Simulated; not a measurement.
# BaZrO3 (I4/mcm): the host for defect calculations

Aim: the runs on the perfect crystal BaZrO3 (I4/mcm) that a defect calculation needs first.

Main program and level: unnamed code; plane-wave PAW DFT, PBEsol; relaxation of the host's cell and atoms, in the first sound run; inputs show where later runs differ.

## 1. The starting structure

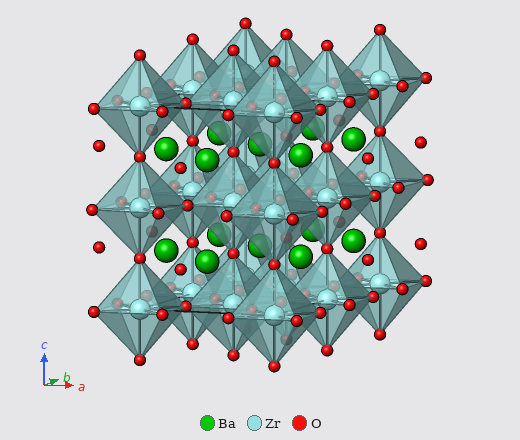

Start, viewed slightly off an axis; barium green, zirconium light teal, oxygen red. 1×2×1 cells are drawn. This picture shows the conventional cell, with its axes. Some periodic images of atoms are drawn too.

## 2. Host cell relaxation

Lattice and positions are set free, within the symmetry that the program keeps.

cell/input.yaml

```yaml
crystal:
  lattice:
    - [-2.9769652, 2.9769652, 4.2139423]
    - [2.9769652, -2.9769652, 4.2139423]
    - [2.9769652, 2.9769652, -4.2139423]
  atoms:
    - { symbol: Ba, position: [0.75, 0.25, 0.5] }
    - { symbol: Ba, position: [0.25, 0.75, 0.5] }
    - { symbol: Zr, position: [0.0, 0.0, 0.0] }
    - { symbol: Zr, position: [0.5, 0.5, 0.0] }
    - { symbol: O, position: [0.75, 0.75, 0.0] }
    - { symbol: O, position: [0.25, 0.25, 0.0] }
    - { symbol: O, position: [0.23936707, 0.73936707, 0.97873414] }
    - { symbol: O, position: [0.76063293, 0.26063293, 0.02126586] }
    - { symbol: O, position: [0.73936707, 0.76063293, 0.5] }
    - { symbol: O, position: [0.26063293, 0.23936707, 0.5] }
basis:
  ecutwfc: 420
  xc_grid: 2
hamiltonian:
  xc: pbesol
kpoints:
  mp_grid: { grid: [7, 7, 7] }
scf:
  occupations: { method: fixed }
  max_iter: 100
relax:
  f_tol: 0.005
  max_steps: 60
  cell: {}
output:
  forces: true
  stress: true
checkpoint:
  write: "../cell.run"
  compress: false
  write_wavefunctions: false
  write_every: 100000
```

Started as:

```console
dft run input.yaml --threads 32 --pin off --max-ram 84787MiB --backend cpu --events-out ev --progress --plain --runs-dir out
```

Numbers of over 12 decimals in the logs are rounded to 6 here.

The log of the run:

```text
[... repeated set-up lines and file paths are left out, and long positions are rounded to six places ...]
Engine: dft, aarch64-unknown-linux-gnu
Pseudopotentials: kind: paw
Pseudopotential: Ba, paw, valence charge 10, recommended cutoff 420 eV (normal), Ba.paw
Pseudopotential: Zr, paw, valence charge 12, recommended cutoff 420 eV (normal), Zr.paw
Pseudopotential: O, paw, valence charge 6, recommended cutoff 420 eV (normal), O.paw
Functional definition: PBEsol
  exchange = pbesol_x
  correlation = pbesol_c
Crystal: 10 atoms, lattice volume = 149.381 Å³
Basis set: ecut = 420 eV, 2891 PW (Γ), exchange–correlation on 80×80×80 points (8 copies of the dense FFT grid, shifted against one another)
Bands: 50, of which v1, the nominal top of the filled ones, is band 40 counted from 1 (39 counted from 0)
Symmetry: 16 space group operations
Space group: I4/mcm (ITA 140), of the structure as read, at distance tolerance 5.3e-5 Å
k-points: 40 of 343
Non-local potential: Ba, projectors of the file, l = 0: 3, l = 1: 2, l = 2: 2, l = 3: 2
Non-local potential: Zr, projectors of the file, l = 0: 3, l = 1: 2, l = 2: 2, l = 3: 2
Non-local potential: O, projectors of the file, l = 0: 2, l = 1: 2, l = 2: 1
PAW form: soft (Blöchl's): semilocal exchange-correlation on the pseudo side does not see the compensation charge
PAW frozen core: Ba, regenerated for the run's functional, and the local potential with it (the file was generated under x = pbe(κ = 0.804, μ = 0.219515), c = pbe(β = 0.066725))
PAW frozen core: Zr, regenerated for the run's functional, and the local potential with it (the file was generated under x = pbe(κ = 0.804, μ = 0.219515), c = pbe(β = 0.066725))
PAW frozen core: O, regenerated for the run's functional, and the local potential with it (the file was generated under x = pbe(κ = 0.804, μ = 0.219515), c = pbe(β = 0.066725))
PAW one-centre angular grid: Ba, 194 points (default); XC on 64 Gauss nodes
PAW one-centre angular grid: Zr, 590 points (default); XC on 64 Gauss nodes
PAW one-centre angular grid: O, 110 points (default); XC on 64 Gauss nodes
Initial density: superposition of atomic densities (neutral atoms: chi_scale 0, normalization atom), corrected by the library's trained network
Initial wavefunctions: pseudopotential atomic-orbital guess
Functional: x = pbesol(κ = 0.804, μ = 0.123457), c = pbesol(β = 0.046)
SCF iter   1: F=—  HF=-23366.034832 eV  |Δ(HF+E_count)|=         —  Δρ=1.60e-2  dr2=3.33e-1  Hψ=7557
preconditioner: auto → Resta (q_TF=auto, 2.459 Å⁻¹)  ε∞=3.8  [insulator: Δε(μ)=2.908 eV  Ē_g=15.898 eV  n_scr=26 (ndim 8)  ℏωp=26.5 eV  f_vac=0.000  ε∞_Penn≈3.8]
SCF iter   2: F=—  HF=-23365.960746 eV  |Δ(HF+E_count)|=   7.41e-2  Δρ=5.18e-3  dr2=2.77e-2  Hψ=3570
SCF iter   3: F=—  HF=-23365.954339 eV  |Δ(HF+E_count)|=   6.41e-3  Δρ=1.16e-3  dr2=1.59e-3  Hψ=3221
automatic band count: iteration 3 solves 49 bands in place of 50: the levels show a gap, and the empty bands left out lie too high to hold charge; the band table lists the bands solved (type scf.n_extra_bands for more)
SCF iter   4: F=—  HF=-23365.954292 eV  |Δ(HF+E_count)|=   4.74e-5  Δρ=1.59e-4  dr2=2.73e-5  Hψ=3615
SCF iter   5: F=—  HF=-23365.954287 eV  |Δ(HF+E_count)|=   4.95e-6  Δρ=4.22e-5  dr2=2.89e-6  Hψ=3403
SCF iter   6: F=—  HF=-23365.954287 eV  |Δ(HF+E_count)|=   3.60e-7  Δρ=1.62e-5  dr2=3.40e-7  Hψ=3470
SCF iter   7: F=—  HF=-23365.954287 eV  |Δ(HF+E_count)|=   2.26e-7  Δρ=1.85e-5  dr2=4.28e-7  Hψ=7427
SCF iter   8: F=-23365.954287 eV  HF=-23365.954287 eV  |Δ(HF+E_count)|=   6.95e-8  Δρ=1.46e-6  dr2=2.56e-9  Hψ=7070
SCF 1 converged in 8 iterations: F = -23365.954287 eV  dr2 = 2.56e-9
  greatest PAW one-centre occupation: 0.996 electrons in one spin orbital (limit 2), on the Zr atom at site 2 (counted from 0), in its partial waves of l = 0
relax step   1: F+E_penalty+E_count = -23365.95428679 eV  Δ(F+E_penalty+E_count) = +0.000e0 eV  max|allowed force component| = 7.816e-3 eV/Å  Δτ_max = 0.0000 Å  P = -3.498 GPa  Ω = 149.381 Å³  (8 SCF iters, dr2 threshold 1.00e-7 eV, accepted)
[... the SCF cycles and remarks between the steps are left out from here to the last step ...]
relax step   2: F+E_penalty+E_count = -23365.99479916 eV  Δ(F+E_penalty+E_count) = -4.051e-2 eV  max|allowed force component| = 2.069e-2 eV/Å  Δτ_max = 0.0121 Å  P = +2.295 GPa  Ω = 144.196 Å³  energy of the carried Pulay correction = +1.729e-2 eV  (5 SCF iters, dr2 threshold 1.00e-6 eV, accepted)
relax step   3: F+E_penalty+E_count = -23366.00211424 eV  Δ(F+E_penalty+E_count) = -7.315e-3 eV  max|allowed force component| = 1.560e-2 eV/Å  Δτ_max = 0.0028 Å  P = -0.042 GPa  Ω = 146.162 Å³  energy of the carried Pulay correction = +1.066e-2 eV  (5 SCF iters, dr2 threshold 1.00e-6 eV, accepted)
relax step   4: F+E_penalty+E_count = -23366.00298121 eV  Δ(F+E_penalty+E_count) = -8.670e-4 eV  max|allowed force component| = 1.580e-2 eV/Å  Δτ_max = 0.0084 Å  P = -0.022 GPa  Ω = 146.126 Å³  energy of the carried Pulay correction = +1.078e-2 eV  (6 SCF iters, dr2 threshold 1.52e-8 eV, accepted)
relax step   5: F+E_penalty+E_count = -23366.00860397 eV  Δ(F+E_penalty+E_count) = -5.623e-3 eV  max|allowed force component| = 7.055e-3 eV/Å  Δτ_max = 0.0725 Å  P = -0.006 GPa  Ω = 145.901 Å³  energy of the carried Pulay correction = +1.154e-2 eV  (8 SCF iters, dr2 threshold 1.56e-8 eV, accepted)
relax step   6: F+E_penalty+E_count = -23366.00878482 eV  Δ(F+E_penalty+E_count) = -1.808e-4 eV  max|allowed force component| = 1.004e-2 eV/Å  Δτ_max = 0.0357 Å  P = -0.041 GPa  Ω = 145.797 Å³  energy of the carried Pulay correction = +1.189e-2 eV  (6 SCF iters, dr2 threshold 1.95e-7 eV, rejected (line search))
relax step   7: F+E_penalty+E_count = -23366.00917346 eV  Δ(F+E_penalty+E_count) = -5.695e-4 eV  max|allowed force component| = 8.686e-4 eV/Å  Δτ_max = 0.0120 Å  P = -0.001 GPa  Ω = 145.855 Å³  energy of the carried Pulay correction = +1.169e-2 eV  (9 SCF iters, accepted)
relax step   8: F+E_penalty+E_count = -23365.99875496 eV  Δ(F+E_penalty+E_count) = +1.042e-2 eV  max|allowed force component| = 1.040e-3 eV/Å  Δτ_max = 0.0000 Å  P = -0.130 GPa  Ω = 145.855 Å³  stress off target by 1.33e-1 GPa  SCF on the basis re-selected at this cell (its energy is not comparable with the rows above)  (5 SCF iters)
relax step   9: F+E_penalty+E_count = -23365.99927548 eV  Δ(F+E_penalty+E_count) = -5.205e-4 eV  max|allowed force component| = 8.157e-5 eV/Å  Δτ_max = 0.0044 Å  P = +0.007 GPa  Ω = 145.719 Å³  energy of the carried Pulay correction = +4.553e-4 eV  (5 SCF iters, dr2 threshold 4.45e-8 eV, accepted)
iter 1 solved again at ethr=1.19e-7 eV; its pass at ethr=3.10e-3 eV (dr2=9.53e-5 eV) is discarded
SCF iter   1: F=—  HF=-23365.998926 eV  |Δ(HF+E_count)|=         —  Δρ=6.96e-6  dr2=2.22e-8  Hψ=13081
eigensolver tolerance schedule: the retry pair's looser diagonalisation over-reported the residual by 4282.26 of it (diagonalisation noise at 0.20 of the residual, at the tolerance the schedule requests for it); [...]
SCF iter   2: F=—  HF=-23365.998934 eV  |Δ(HF+E_count)|=   8.13e-6  Δρ=3.24e-6  dr2=5.51e-9  Hψ=4452
SCF iter   3: F=—  HF=-23365.998934 eV  |Δ(HF+E_count)|=   2.35e-9  Δρ=1.70e-6  dr2=1.19e-9  Hψ=2830
SCF iter   4: F=-23365.998934 eV  HF=-23365.998934 eV  |Δ(HF+E_count)|=   1.29e-9  Δρ=2.38e-7  dr2=7.21e-11  Hψ=8052
SCF 10 converged in 4 iterations: F = -23365.998934 eV  dr2 = 7.21e-11
relax step  10: F+E_penalty+E_count = -23365.99893386 eV  Δ(F+E_penalty+E_count) = +3.416e-4 eV  max|allowed force component| = 7.450e-5 eV/Å  Δτ_max = 0.0000 Å  P = +0.004 GPa  Ω = 145.719 Å³  stress off target by 5.15e-3 GPa  SCF on the basis re-selected at this cell (its energy is not comparable with the rows above)  (4 SCF iters)
basis re-selected at this cell: Δ(F+E_penalty+E_count) = +3.416e-4 eV, ΔP = -0.003 GPa vs the last step (what re-selecting the basis moved, of the pressure what is left beyond the Pulay correction that the steps carried, after the strain that the cell walked [...]
SCF converged after 4 iterations
Free energy (F): -23365.998934 eV
Harris-Foulkes:  -23365.998934 eV  (|F-HF|=3.64e-12)
Internal energy: -23365.998934 eV  (E = F + TS)
E sigma→0 (E₀):  -23365.998934 eV
Fermi energy:    9.722539 eV
--- Per-component energies (eV) ---
  E_band       = -180.480938
  E_kinetic    = 2063.043153
  E_local      = -3834.137430  (includes V_loc(G=0)·N_el)
  E_nonlocal   = 559.875822
  E_hartree    = 1350.916976
  E_xc         = -1100.671124
  E_vxc        = -1224.492433  (∫ρ·V_xc dr)
  E_paw        = -16991.724294  (= ΣΔE_a)
  E_vpaw       = -446.618699  (= ΣTr[D̂ρ^β])
  E_aug_tail   = 0.014786  (compensation charges beyond the density's cutoff)
  E_ewald      = -5414.162859
  E_core_change = 0.846035  (= ΣΔE_core)
  E_smearing   = -0.000000  (= −TS)
  E_closure    = 0.000000  (closes the sum)
  Σ components = -23365.998934   (vs F -23365.998934, Δ=0.00e0)
--- Forces (eV/Å), atoms counted from 1 ---
  atom   1  Ba    -0.00000000     0.00000000     0.00000000
  atom   2  Ba     0.00000000     0.00000000     0.00000000
  atom   3  Zr     0.00000000     0.00000000     0.00000000
  atom   4  Zr     0.00000000     0.00000000     0.00000000
  atom   5  O      0.00000000     0.00000000     0.00000000
  atom   6  O      0.00000000     0.00000000     0.00000000
  [... 4 more lines of this table ...]
  max |Σ_I F_I| component: 1.30e-18 eV/Å
--- Stress (GPa, compression-positive) ---
        0.003058      -0.000000       0.000000
       -0.000000       0.003058       0.000000
        0.000000       0.000000       0.005150
  P = ⅓ Tr σ = 0.0038 GPa (0.038 kbar)
--- Relaxed structure (8 steps of the walk, 7 accepted, 2 SCFs on fresh bases) ---
  F+E_penalty+E_count = -23365.99893386 eV   max|allowed force component| = 7.450e-5 eV/Å   (the final SCF, on the basis selected at the relaxed cell)
  cell:  # Å, volume = 145.7185 Å³
    - [-2.948587, 2.948587, 4.190125]
    - [2.948587, -2.948587, 4.190125]
    - [2.948587, 2.948587, -4.190125]
  atoms:
    - { symbol: Ba, position: [0.750000, 0.25, 0.5] }
    - { symbol: Ba, position: [0.25, 0.750000, 0.5] }
    - { symbol: Zr, position: [0, 0, 0] }
    - { symbol: Zr, position: [0.500000, 0.500000, 0] }
    - { symbol: O, position: [0.750000, 0.750000, 0] }
    - { symbol: O, position: [0.250000, 0.250000, 0] }
  [... 4 more lines of this table ...]
```

Wall time 7.7 s (32 threads of Arm Neoverse V2, shared host); peak memory 1.4 GiB; 3.2 min of CPU time.

The steps of the relaxation:

| step | energy less that of the first step (eV) | largest force component (eV/Å) | pressure (GPa) | volume (Å³) |
| --- | --- | --- | --- | --- |
| 1 | 0.0000 | 0.0078 | -3.50 | 149.38 |
| 2 | -0.0405 | 0.0207 | 2.29 | 144.20 |
| 3 | -0.0478 | 0.0156 | -0.04 | 146.16 |
| 4 | -0.0487 | 0.0158 | -0.02 | 146.13 |
| 5 | -0.0543 | 0.0071 | -0.01 | 145.90 |
| 6 | -0.0545 | 0.0100 | -0.04 | 145.80 |
| 7 | -0.0549 | 0.0009 | 0.00 | 145.86 |
| 8 | -0.0445 | 0.0010 | -0.13 | 145.86 |
| 9 | -0.0450 | 0.0001 | 0.01 | 145.72 |
| 10* | -0.0446 | 0.0001 | 0.00 | 145.72 |

Relaxation steps marked * repeat the geometry before them on a plane-wave basis chosen anew for their cell, so energy and pressure can jump there. The log counts 2 steps on a newly chosen plane-wave basis, not all of them marked here; energy and pressure can jump at such steps. Relaxation step 6 was tried and not accepted.

The run keeps the 16 symmetry operations that it works with, so distortions that break them were not tested.

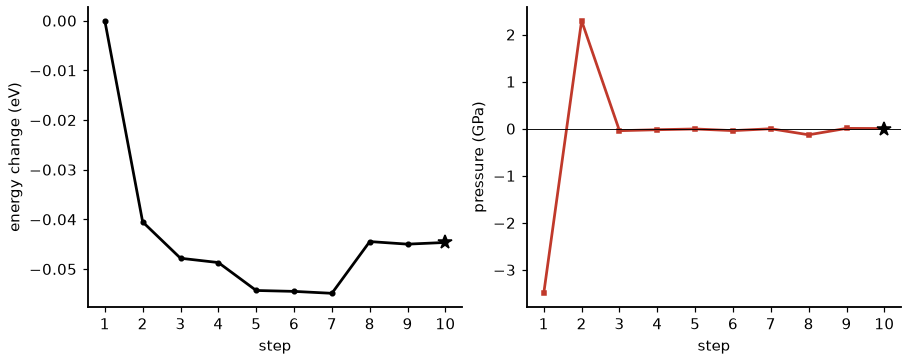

Energy and pressure along the relaxation. Stars mark steps on a basis chosen anew.

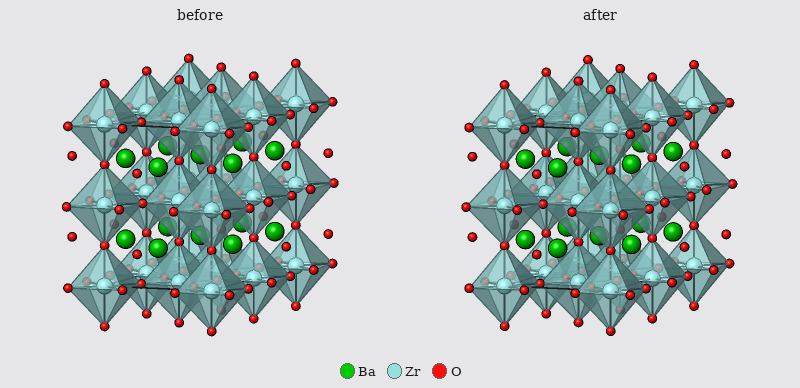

The structure before and after the relaxation, drawn at the same scale.

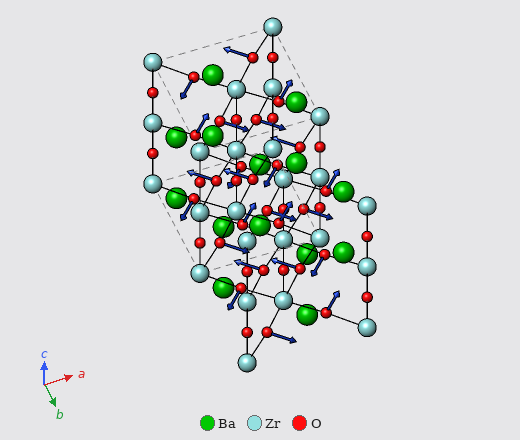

Displacements in the relaxation, exaggerated, measured against the changing cell; the longest in the cell stands for 0.11 Å. 1×2×1 conventional cells are drawn. Some periodic images of atoms are drawn too.

| conventional cell, symmetrised | before | after | change |
| --- | --- | --- | --- |
| a (Å) | 5.954 | 5.897 | -1.0 % |
| b (Å) | 5.954 | 5.897 | -1.0 % |
| c (Å) | 8.428 | 8.380 | -0.6 % |
| volume (Å³/atom) | 14.94 | 14.57 | -2.5 % |

The atoms that moved most (Å, as changes of fractional coordinates times the final cell):

| atom | dx | dy | dz | length |
| --- | --- | --- | --- | --- |
| O10 | -0.078 | 0.078 | 0.000 | 0.111 |
| O8 | 0.078 | 0.078 | 0.000 | 0.111 |
| O7 | -0.078 | -0.078 | 0.000 | 0.111 |
| O9 | 0.078 | -0.078 | 0.000 | 0.111 |

This step gave:

```yaml
pressure: 0.003755 GPa
```

The relaxation ends with a largest force component of 7.5e-5 eV/Å and a pressure of 0.00 GPa.

## 3. Dielectric tensors of the host

The response to a uniform electric field gives the electronic dielectric tensor.

This step: plane-wave PAW DFPT, PBEsol; dielectric tensors, Born charges and zone-centre modes of the host.

eps/input.yaml

```yaml
crystal:
  lattice:
    - [-2.9485869839, 2.9485869839, 4.1901245051]
    - [2.9485869839, -2.9485869839, 4.1901245051]
    - [2.9485869839, 2.9485869839, -4.1901245051]
  atoms:
    - { symbol: Ba, position: [0.75, 0.25, 0.5] }
    - { symbol: Ba, position: [0.25, 0.75, 0.5] }
    - { symbol: Zr, position: [0.0, 0.0, 0.0] }
    - { symbol: Zr, position: [0.5, 0.5, 0.0] }
    - { symbol: O, position: [0.75, 0.75, 0.0] }
    - { symbol: O, position: [0.25, 0.25, 0.0] }
    - { symbol: O, position: [0.2260561087, 0.7260561087, 0.9521122174] }
    - { symbol: O, position: [0.7739438913, 0.2739438913, 0.0478877826] }
    - { symbol: O, position: [0.7260561087, 0.7739438913, 0.5] }
    - { symbol: O, position: [0.2739438913, 0.2260561087, 0.5] }
basis:
  ecutwfc: 420
hamiltonian:
  xc: pbesol
kpoints:
  mp_grid: { grid: [6, 6, 6] }
scf:
  occupations: { method: fixed }
  max_iter: 100
phonons:
  method: dfpt
  dielectric: true
  rigid_motions: translations
```

The log of the run:

```text
[...]
Crystal: 10 atoms, lattice volume = 145.719 Å³
Basis set: ecut = 420 eV, 2775 PW (Γ), exchange–correlation on 80×80×80 points (8 copies of the dense FFT grid, shifted against one another)
Bands: 50, of which v1, the nominal top of the filled ones, is band 40 counted from 1 (39 counted from 0)
Symmetry: 16 space group operations
k-points: 112 of 216 (irreducible under 1 space group operation, time reversal used)
[...]
SCF iter   1: F=—  HF=-23366.077893 eV  |Δ(HF+E_count)|=         —  Δρ=1.61e-2  dr2=3.25e-1  Hψ=21229
[...]
SCF iter   9: F=-23365.998993 eV  HF=-23365.998993 eV  |Δ(HF+E_count)|=   4.03e-9  Δρ=1.49e-7  dr2=3.53e-11  Hψ=46322
SCF 1 converged in 9 iterations: F = -23365.998993 eV  dr2 = 3.53e-11
[...]
NSCF: frozen V_eff on 4 k-points
DFPT response loops at Γ: preconditioner auto → none (the input reference at scf.mixing.eps_inf says where Resta's filter doesn't serve); β = 0.50; Broyden in place of MSR1
SCF converged after 9 iterations
Free energy (F): -23365.998993 eV
[...]
Internal energy: -23365.998993 eV  (E = F + TS)
E sigma→0 (E₀):  -23365.998993 eV
Fermi energy:    9.725084 eV
[...]
--- Band table (eV; the first three rows and the last of 112) ---
[...]
--- Phonons (Γ-DFPT): 8 representative perturbations + reference, on 112 of 216 k-points (Σ response iterations 31) ---
  k mesh reduced under 1 symmetry operation, with k and −k counted as one. Each operation leaves every solved perturbation unchanged. A smaller set is not considered because the run solves the response to a homogeneous field
  ASR residual: 5.259e-5 → 0.000e0 eV/Å²; symmetrization residual: 5.967e-6 eV/Å²
  ASR residual per site (eV/Å²): 3.72e-5 3.72e-5 5.26e-5 5.26e-5 5.04e-5 5.04e-5 4.34e-5 4.34e-5 4.34e-5 4.34e-5
  Γ frequencies (cm⁻¹): 0.00 0.00 0.00 25.92 25.92 100.56 100.56 103.87 103.87 103.97 109.22 113.17 189.67 189.67 192.09 193.54 193.54 201.85 300.13 301.21 301.21 354.37 354.37 356.82 490.00 490.00 493.01 531.28 532.63 787.97
  ε∞ (high-frequency dielectric tensor):
        4.925517     0.000000     0.000000
        0.000000     4.925517     0.000000
        0.000000     0.000000     4.975338
  ε⁰ (static dielectric tensor: ions relaxed, cell fixed):
       57.050597     0.000000    -0.000000
        0.000000    57.050597     0.000000
       -0.000000     0.000000    52.851597
  ε⁰ − ε∞ (ionic part):
       52.125080     0.000000    -0.000000
        0.000000    52.125080     0.000000
       -0.000000     0.000000    47.876259
  softest optical mode at Γ: 25.92 cm⁻¹; the repairs (sum rule, projections) moved no ω² at Γ by more than (1.98 cm⁻¹)²
  Born effective charges Z* (e; rows j = field, columns β = displacement):
    site 0:
         2.70989   -0.00000   -0.00000
         0.00000    2.70989   -0.00000
         0.00000    0.00000    2.80265
    site 1:
         2.70989   -0.00000   -0.00000
         0.00000    2.70989    0.00000
         0.00000   -0.00000    2.80265
    site 2:
         6.09230    0.12732   -0.00000
        -0.12732    6.09230    0.00000
         0.00000    0.00000    6.11020
    site 3:
         6.09230   -0.12732   -0.00000
         0.12732    6.09230    0.00000
        -0.00000    0.00000    6.11020
    site 4:
        -2.00760   -0.00000   -0.00000
         0.00000   -2.00760   -0.00000
         0.00000    0.00000   -4.81355
    site 5:
        -2.00760   -0.00000   -0.00000
         0.00000   -2.00760    0.00000
         0.00000   -0.00000   -4.81355
    site 6:
        -3.39730    1.38402   -0.00000
         1.38402   -3.39730    0.00000
         0.00000    0.00000   -2.04965
    site 7:
        -3.39730    1.38402    0.00000
         1.38402   -3.39730   -0.00000
         0.00000   -0.00000   -2.04965
    site 8:
        -3.39730   -1.38402   -0.00000
        -1.38402   -3.39730    0.00000
         0.00000   -0.00000   -2.04965
    site 9:
        -3.39730   -1.38402    0.00000
        -1.38402   -3.39730   -0.00000
         0.00000   -0.00000   -2.04965
  Z* charge neutrality: 1.195e-4 e pre-enforcement
  k-mesh period / interband length: 35.4 Å / 1.63 Å = 21.66 at k = (0.0000, 0.0000, 0.0000), direct gap 3.275 eV — 14 or more, which is no proof of convergence
  optical modes at Γ without the LO–TO term, one row a degenerate level:
      ω (cm⁻¹)  modes    IR ((D/Å)²/amu)
         25.92      2             0.0000
[...]
optical modes at Γ + LO–TO along q̂ = [1.0000, 0.0000, 0.0000]:
      ω (cm⁻¹)  modes    IR ((D/Å)²/amu)
[...]
optical modes at Γ + LO–TO along q̂ = [0.0000, 1.0000, 0.0000]:
      ω (cm⁻¹)  modes    IR ((D/Å)²/amu)
[...]
optical modes at Γ + LO–TO along q̂ = [0.0000, 0.0000, 1.0000]:
      ω (cm⁻¹)  modes    IR ((D/Å)²/amu)
[...]
193.54      2            42.5898
        201.85      1             0.0000
        300.13      1             0.0000
        301.21      2             2.8542
        354.37      2             0.0000
        356.82      1             0.0000
        370.97      1            11.5157
        490.00      2            75.7924
        531.28      1             0.0000
        532.63      1             0.0000
        683.64      1           100.9053
        787.97      1             0.0000
```

The job ended after 54 s (32 threads; peak memory 4.3 GiB; 23 min of CPU time).

Electronic dielectric tensor:

```
4.93 0.00 0.00
0.00 4.93 0.00
0.00 0.00 4.98
```

Static dielectric tensor:

```
57.05  0.00  0.00
 0.00 57.05  0.00
 0.00  0.00 52.85
```

The principal values of the electronic dielectric tensor are 4.93, 4.93 and 4.98. The principal values of the static dielectric tensor are 52.85, 57.05 and 57.05.

(Part 1 of 2 ends here.)

[Logs are printed without paths, hosts, clocks, repeated set-up lines and the standing remarks that a program may print on its own settings, such as how far it seeks lower states.]

[Hosts, paths, dates, database ids (printed as entryN), source tags and the programs' standing remarks are cut or masked in the printed files.]

[Runs of the host that timed out are not shown.]

[For some hosts the program warned that the k-mesh of the response run may be too coarse for force constants and the static dielectric constant; such warnings are not always shown.]
